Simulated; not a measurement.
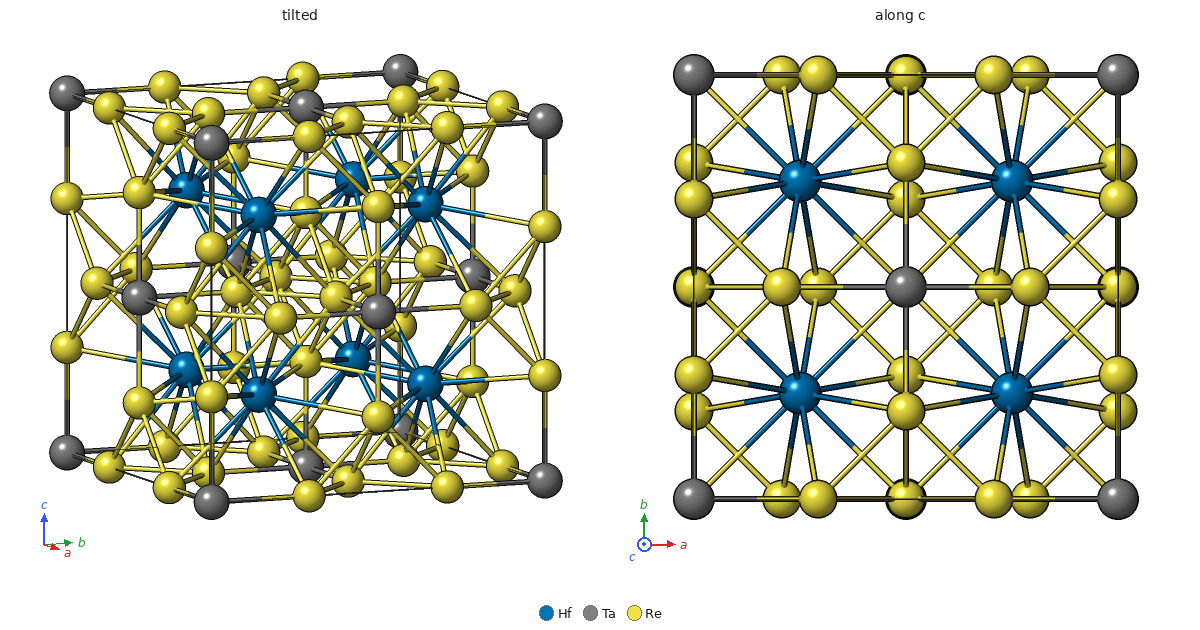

This ball-and-stick model is shown slightly off an axis and along the c axis. One conventional unit cell is framed, with atoms on its boundary repeated. Cell: a = 8.76 Å, b = 8.76 Å, c = 8.76 Å, α = 90.00°, β = 90.00°, γ = 90.00°.

It goes back to a structure type filled with these elements by a generator (whether the compound takes this form wasn't checked). Earlier steps of the study, as a rule a relaxation of our own, may have changed the cell and positions, so they can lie some per cent off the listed ones. The program was used for an electronic-structure calculation on it.

Notes on the structure:

The stoichiometry is Hf$_{2}$TaRe$_{6}$. The atoms follow space group Fm-3m (No. 225); the Bravais lattice is face-centred cubic. Counting shared atoms by their share gives 8 Hf, 4 Ta, 24 Re, or 36 atoms. Each Hf atom is coordinated by twelve Re at about 3.1 Å. Each Ta atom is coordinated by six Re in an octahedral arrangement at about 2.6 Å. Re bonds to four Re, four Hf and one Ta (about 2.6 Å to Re, 3.1 Å to Hf, 2.6 Å to Ta). Not all metal-metal contacts are counted. The bonds build a three-dimensional framework.

Run with DFT PBE, scalar-relativistic, plane waves, PAW and these settings: wavefunction cutoff 420 eV, k-points about 0.16 Å⁻¹ apart, Gaussian smearing of 0.1 eV, no spin polarisation.

Classify it as metallic or gapped, with the value.

A metal: bands cross the Fermi level.

How are the electrons shared out in a Bader analysis?

Hf +1.57 e; Ta +0.34 e; Re -0.58 e.

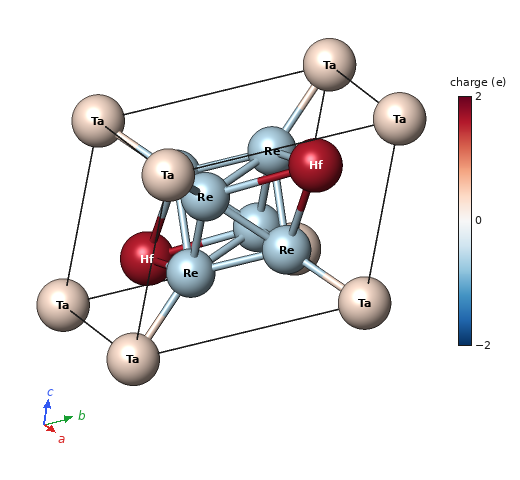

The atoms coloured by those charges. The run's cell of 9 atoms is drawn, so axes and origin can differ from the first picture.

Does the calculation find this structure at rest?

Yes. All forces vanish to within 0.01 eV/Å. The pressure is 0.0 GPa, close to zero.

The PBE single point behind this (9 atoms in its input) took 3.1 min (wall time) on one thread of AMD EPYC 7B13 (Zen 3), with a peak memory of 1.1 GiB. Command: `dft run input.yaml --threads 1 --pin off --max-ram 2560MiB --backend cpu --events-out ev --progress --plain --runs-dir out`. The host was shared, and the program was a development build.
